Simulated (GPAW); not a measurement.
# The (100) face of fcc Pb (6-atom slab): surface electronic structure

Aim: the bands that angle-resolved photoemission would see on the (100) face of fcc Pb (6-atom slab), and the vacuum level. Spin–orbit coupling is left out of the bands unless a step names it.

Program: GPAW 26.7.0. Level of theory: DFT, PBEsol, PAW datasets of GPAW, plane waves, scalar-relativistic. Results are calculated unless marked as measured.

## 1. Set-up

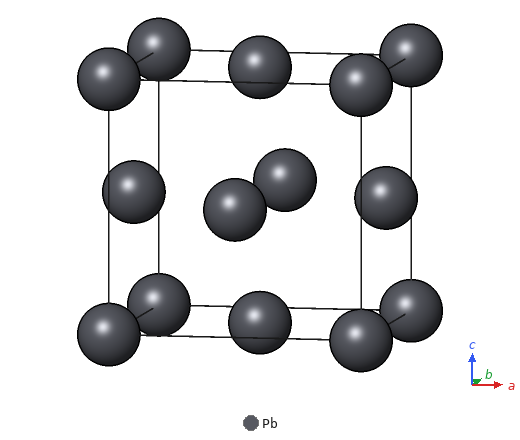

The starting structure, seen slightly off an axis (lead dark grey). This picture shows the conventional cell, with its axes. Some periodic images of atoms are drawn too.

Coordinates:

```
Pb
1.0
     0.00000    2.47502    2.47502
     2.47502    0.00000    2.47502
     2.47502    2.47502    0.00000
Pb
1
Cartesian
  0.0000 0.0000 0.0000
```

## 2. The crystal that the slab is cut from

The crystal itself, as given and without relaxation, is the reference for what the surface changes.

The input, run.py:

```python
import json
import numpy as np
from ase import Atoms
from ase.parallel import paropen
from gpaw import GPAW, PW, FermiDirac, Mixer, MixerDif, setup_paths

setup_paths.insert(0, '.')
atoms = Atoms(['Pb'],
              cell=[[0.0, 2.47502, 2.47502], [2.47502, 0.0, 2.47502], [2.47502, 2.47502, 0.0]],
              scaled_positions=[[0.0, 0.0, 0.0]],
              pbc=(True, True, True))
params = dict(mode=PW(420),
              xc='PBEsol',
              kpts={'size': (8, 8, 8), 'gamma': True},
              occupations=FermiDirac(0.05),
              nbands=-4,
              maxiter=200,
              txt='gs.txt')
atoms.calc = calc = GPAW(**params)
atoms.get_potential_energy()
ef = calc.get_fermi_level()
nk, ns = len(calc.get_ibz_k_points()), calc.get_number_of_spins()
out = dict(free=atoms.get_potential_energy(force_consistent=True), ef=ef, nel=calc.get_number_of_electrons(), cell=atoms.cell[:], frac=atoms.get_scaled_positions(wrap=False),
           eig=[[calc.get_eigenvalues(k, s) for k in range(nk)] for s in range(ns)], forces=atoms.get_forces(apply_constraint=False))
with paropen('out.json', 'w') as f:
    json.dump(out, f, default=lambda a: a.tolist())
```

The run is started by

```console
$ gpaw-setup -f PBEsol Pb > setup.log
$ OMP_NUM_THREADS=1 mpirun -n 4 gpaw python run.py > run.log
```

The program printed:

```text
__  _  _
 | _ |_)|_||  |
 |__||  | ||/\| - 26.7.0

units:  Angstrom and eV
cores:  4
OpenMP: True

Versions:

Paths:

Git-hashes:

OMP_NUM_THREADS: 1

Environment variables:
  GPAW_CPUPY:          False
  GPAW_DEBUG:          False
  GPAW_MPI_BACKEND:    cgpaw
  GPAW_MPI_OPTIONS:    None
  GPAW_NO_C_EXTENSION: False
  GPAW_NO_GPU_MPI:     False
  GPAW_TRACE:          False
  GPAW_USE_GPUS:       False

Input parameters:
  mode=PW(ecut=420.0),
  kpts=MonkhorstPack(size=(8, 8, 8), gamma=True),
  maxiter=200,
  nbands=-4,
  occupations=Occupations(name='fermi-dirac', width=0.05, fixmagmom=False),
  xc=XC(name='PBEsol')

Diagonalizing LCAO Hamiltonian
Converting LCAO to pw mode

       Pb

Atoms  # Å, Bohr magnetons
|   | symbol |        x |        y |        z |    initial magnetic moments |
|---|--------|----------|----------|----------|-----------------------------|
| 0 |     Pb | 0.000000 | 0.000000 | 0.000000 | ( 0.0000,  0.0000,  0.0000) |

Unit cell  # Å
| periodic |        x |        y |        z |  lengths |    angles |
|----------|----------|----------|----------|----------|-----------|
|      yes | 0.000000 | 2.475020 | 2.475020 | 3.500207 | 60.000000 |
|      yes | 2.475020 | 0.000000 | 2.475020 | 3.500207 | 60.000000 |
|      yes | 2.475020 | 2.475020 | 0.000000 | 3.500207 | 60.000000 |

Number of symmetries: 48
Symmetry operations  # r_c * U_cc + t_c -> r_c
|    | kind |            matrix            |
|----|------|------------------------------|
|  0 |  σ   |  1, 0, 0,  1, 0,-1,  1,-1, 0 |
|  1 |  C2  |  1, 0, 0,  1,-1, 0,  1, 0,-1 |
|  2 |  E   |  1, 0, 0,  0, 1, 0,  0, 0, 1 |
|  3 |  σ   |  1, 0, 0,  0, 0, 1,  0, 1, 0 |
|  4 |  C4  |  1, 0,-1,  1, 0, 0,  1,-1, 0 |
|  5 |  S6  |  1, 0,-1,  1,-1, 0,  1, 0, 0 |
|  6 |  σ   |  1, 0,-1,  0, 1,-1,  0, 0,-1 |
|  7 |  C3  |  1, 0,-1,  0, 0,-1,  0, 1,-1 |
|  8 |  S6  |  1,-1, 0,  1, 0, 0,  1, 0,-1 |
|  9 |  C4  |  1,-1, 0,  1, 0,-1,  1, 0, 0 |
| 10 |  C3  |  1,-1, 0,  0,-1, 1,  0,-1, 0 |
| 11 |  σ   |  1,-1, 0,  0,-1, 0,  0,-1, 1 |
| 12 |  σ   |  0, 1, 0,  1, 0, 0,  0, 0, 1 |
| 13 |  C4  |  0, 1, 0,  0, 1,-1, -1, 1, 0 |
| 14 |  C3  |  0, 1, 0,  0, 0, 1,  1, 0, 0 |
| 15 |  S6  |  0, 1, 0, -1, 1, 0,  0, 1,-1 |
| 16 |  C2  |  0, 1,-1,  1, 0,-1,  0, 0,-1 |
| 17 |  σ   |  0, 1,-1,  0, 1, 0, -1, 1, 0 |
| 18 |  S4  |  0, 1,-1,  0, 0,-1,  1, 0,-1 |
| 19 |  C4  |  0, 1,-1, -1, 1, 0,  0, 1, 0 |
| 20 |  C3  |  0, 0, 1,  1, 0, 0,  0, 1, 0 |
| 21 |  σ   |  0, 0, 1,  0, 1, 0,  1, 0, 0 |
| 22 |  S6  |  0, 0, 1,  0,-1, 1, -1, 0, 1 |
| 23 |  C4  |  0, 0, 1, -1, 0, 1,  0,-1, 1 |
| 24 |  S4  |  0, 0,-1,  1, 0,-1,  0, 1,-1 |
| 25 |  C3  |  0, 0,-1,  0, 1,-1,  1, 0,-1 |
| 26 |  C2  |  0, 0,-1,  0,-1, 0, -1, 0, 0 |
| 27 |  S6  |  0, 0,-1, -1, 0, 0,  0,-1, 0 |
| 28 |  S4  |  0,-1, 1,  1,-1, 0,  0,-1, 0 |
| 29 |  C4  |  0,-1, 1,  0, 0, 1, -1, 0, 1 |
| 30 |  C2  |  0,-1, 1,  0,-1, 0,  1,-1, 0 |
| 31 |  σ   |  0,-1, 1, -1, 0, 1,  0, 0, 1 |
| 32 |  C3  |  0,-1, 0,  1,-1, 0,  0,-1, 1 |
| 33 |  S6  |  0,-1, 0,  0, 0,-1, -1, 0, 0 |
| 34 |  S4  |  0,-1, 0,  0,-1, 1,  1,-1, 0 |
| 35 |  C2  |  0,-1, 0, -1, 0, 0,  0, 0,-1 |
| 36 |  C2  | -1, 1, 0,  0, 1, 0,  0, 1,-1 |
| 37 |  S6  | -1, 1, 0,  0, 1,-1,  0, 1, 0 |
| 38 |  S4  | -1, 1, 0, -1, 0, 1, -1, 0, 0 |
| 39 |  C3  | -1, 1, 0, -1, 0, 0, -1, 0, 1 |
| 40 |  S6  | -1, 0, 1,  0, 0, 1,  0,-1, 1 |
| 41 |  C2  | -1, 0, 1,  0,-1, 1,  0, 0, 1 |
| 42 |  C3  | -1, 0, 1, -1, 1, 0, -1, 0, 0 |
| 43 |  S4  | -1, 0, 1, -1, 0, 0, -1, 1, 0 |
| 44 |  C2  | -1, 0, 0,  0, 0,-1,  0,-1, 0 |
| 45 |  i   | -1, 0, 0,  0,-1, 0,  0, 0,-1 |
| 46 |  σ   | -1, 0, 0, -1, 1, 0, -1, 0, 1 |
| 47 |  C2  | -1, 0, 0, -1, 0, 1, -1, 1, 0 |

BZ-sampling:
  Number of BZ points: 512
  Number of IBZ points: 29

  Monkhorst-Pack size: [8, 8, 8]
  Monkhorst-Pack shift: [0.0625, 0.0625, 0.0625]

K-points  # in reciprocal-cell coordinates
|     |                                coordinates |     weight |
|-----|--------------------------------------------|------------|
|   0 | (  0.00000000,   0.00000000,   0.00000000) | 0.00195312 |
|   1 | (  0.12500000,   0.12500000,   0.00000000) | 0.01171875 |
|   2 | (  0.12500000,   0.12500000,   0.12500000) | 0.01562500 |
|   3 | (  0.25000000,   0.12500000,   0.12500000) | 0.02343750 |
|   4 | (  0.25000000,   0.25000000,   0.00000000) | 0.01171875 |
|   5 | (  0.25000000,   0.25000000,   0.12500000) | 0.04687500 |
|   6 | (  0.25000000,   0.25000000,   0.25000000) | 0.01562500 |
|   7 | (  0.37500000,   0.25000000,  -0.37500000) | 0.04687500 |
|   8 | (  0.37500000,   0.25000000,   0.12500000) | 0.04687500 |
|   9 | (  0.37500000,   0.25000000,   0.25000000) | 0.04687500 |
| ... |                                            |            |
|  28 | (  0.50000000,   0.50000000,   0.50000000) | 0.00781250 |

Plane wave coefficients: 609
Cutoff: 420.0 eV

Spin-components: 1 (collinear spins)
Bands:           11
Projectors:      6
Spin-degeneracy: 2
Datatype:        complex128

  Storage: CPU
  Wave functions: 3_108_336 bytes (777_084 per core)
  Projectors: 4_521_216 bytes (1_130_304 per core)

Parallelization:
  kpt:    4
  domain: 1
  band:   1

Density:
  Valence electrons: 14.0
  Components: 1
  Grid points: [18 18 18]
  Charge: 0.0  # |e|

Potential:
  Grid points: [18 18 18]

species:
  Pb:
    name:    Lead
    Z:       82.0
    valence: 14
    core:    68
    charge:  0.0  # [|e|]
    compensation charges:
      type: gauss
      rc: 0.38  # [Å]
      lmax: 2
    cutoffs:
      filter: 2.36  # [Å]
      core: 2.43  # [Å]
    projectors
    | kind |    occ | energy [eV] | rcut [Å] |
    |------|--------|-------------|----------|
    |   6s |  2.000 |     -12.024 |    1.259 |
    |   6p |  2.000 |      -3.525 |    1.275 |
    |   5d | 10.000 |     -21.194 |    1.217 |
    |    s |        |      15.187 |    1.259 |
    |    p |        |      23.686 |    1.275 |
    |    d |        |       6.017 |    1.217 |

    Using partial waves for Pb as LCAO basis

Reference energy: -567122.994261  # eV

eigensolver:
  PPCG
  Converge bands: occupied
  niter=2

density mixing:
  MSR1-Mixer
  Pratt-step length: 0.05
  Maximum mixing coefficient: 0.75
  Old densities: 10
  SVD Regularization: 0.005
  Good broyden scale: 1.0
  Trust region scale: 1.0
  Backstep threshold: 4.0
  History deletion threshold: 6.0
  Fourier metric: weight=20.0, sigma=0.015

occupation numbers:
  Fermi-Dirac:
    width: 0.0500  # eV

poisson solver:
  ecut: 3360.0  # eV

xc functional:
  name: PBEsol with 2 nearest neighbor stencil

Initialization done in: 1.165 s

convergence criteria:
- Maximum [total energy] change in last 3 cyles: 0.0005 eV / valence electron
- Maximum integral of absolute [dens]ity change: 0.0001 electrons / valence electron
- Maximum integral of absolute [eigenst]ate change: 4e-08 eV^2 / valence electron
maximum number of iterations: 200

SCF iterations
|iter     |     time |      energy | eigst |  dens |
|---------|----------|-------------|-------|-------|
|iter:   1|       0s |   -4.227150 | -0.24 |       |
|iter:   2|       0s |   -4.227080 | -2.17 | -1.77 |
|iter:   3|       1s |   -4.211174 | -2.42 | -1.81 |
|iter:   4|       1s |   -4.210816 | -3.98 | -2.28 |
|iter:   5|       1s |   -4.210838c| -4.77 | -2.69 |
|iter:   6|       1s |   -4.210841c| -6.31 | -3.95 |
|iter:   7|       1s |   -4.210840c| -6.78 | -4.35c|
|iter:   8|       1s |   -4.210840c| -7.75c| -5.04c|

Converged in 8 steps
SCF loop duration: 0.811 s (0.101 s/step)
Energy contributions relative to reference atoms: (reference = -567122.994261)

Energy contributions:
  Kinetic:           8.176683
  Coulomb:          -8.298840
  Zero:              0.051001
  External:          0.000000
  Xc:               -4.138275
  Entropy:          -0.002819
  Spinorbit:         0.000000
  ----------------------------
  Free energy:      -4.212250
  Extrapolated:     -4.210840

dipole moment: (-20.945017, -20.945017, -20.945017)  # |e|*Ang

Fermi level: 7.400
Eigenvalues  # (at kpt = [0.000, 0.000, 0.000])
| band index |      eig [eV] | occ [0-2] |
|------------|---------------|-----------|
|          0 |        -9.542 |     2.000 |
|          1 |        -9.542 |     2.000 |
|          2 |        -9.542 |     2.000 |
|          3 |        -9.401 |     2.000 |
|          4 |        -9.401 |     2.000 |
|          5 |        -4.264 |     2.000 |
|          6 |        14.829 |     0.000 |
|          7 |        14.829 |     0.000 |
|          8 |        14.829 |     0.000 |
|          9 |        17.262 |     0.000 |
|         10 |        18.840 |     0.000 |

No gap
No difference between direct/indirect transitions

Forces  # eV/Ang
|       x |        y |        z |
|---------|----------|----------|
| 0.00000 | -0.00000 | -0.00000 |  # Pb   0

Force computation time: 0.005  # s
```

The job ended after 3.7 s (4 MPI ranks of Intel Xeon 6975P-C (Granite Rapids), shared host; 13 s of CPU time).

This step gave:

```yaml
free_energy: -4.212 eV
fermi_energy: 7.400 eV
```

(Part 1 of 3 ends here.)

[Logs are printed without paths, hosts, clocks, repeated set-up lines and the standing remarks that a program may print on its own settings, such as how far it seeks lower states.]

[Hosts, paths, dates, database ids (printed as entryN), source tags and the programs' standing remarks are cut or masked in the printed files.]

[Maps of the electrostatic potential energy from the unnamed code leave out the sawtooth potential of an applied field or a dipole correction, so their vacuum need not be flat; work functions include it.]
